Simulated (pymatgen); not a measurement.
# X-ray and neutron powder patterns of NiSeO₃

NiSeO₃ in the orthorhombic space group Pnma; a = 5.872 Å, b = 7.498 Å and c = 4.941 Å (computed by DFT). The two patterns below are simulations from the same structure, for X-rays of 0.6905 Å and neutrons of 1.622 Å (without magnetic scattering). The axis Q = 4π sin θ/λ doesn’t depend on the wavelength, so lines of the same planes stand at the same place.

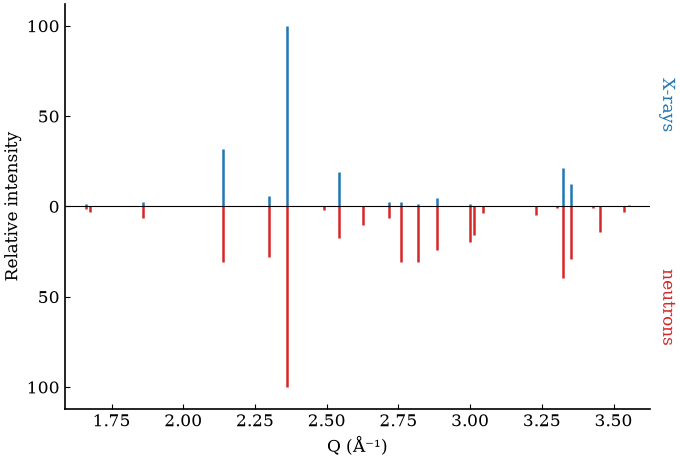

(121), at d = 2.662 Å, is the strongest line with both in the range shown. (031) goes from 1 % with X-rays to 31 % with neutrons. X-rays scatter from electrons, so Se with 34 of them outweighs O with 8, and the atoms' scattering falls off towards high Q. Neutrons scatter from nuclei, without such a fall-off, and with scattering lengths that have nothing to do with the number of electrons: 8.0 fm for Se, 10.3 fm for Ni and 5.8 fm for O. Both patterns are scaled to their strongest line in the range shown; lines under about 0.5 % are missing. The structure is taken as given: this run doesn't tell whether it is the form that the compound takes at room conditions.

What the underlying runs cost (pymatgen, NiSeO3), all on 1 thread of AMD EPYC 7R43 (Zen 3), shared host:

| run | wall time |
| --- | --- |
| X-ray powder pattern | 2 s |
| neutron powder pattern | 2.1 s |
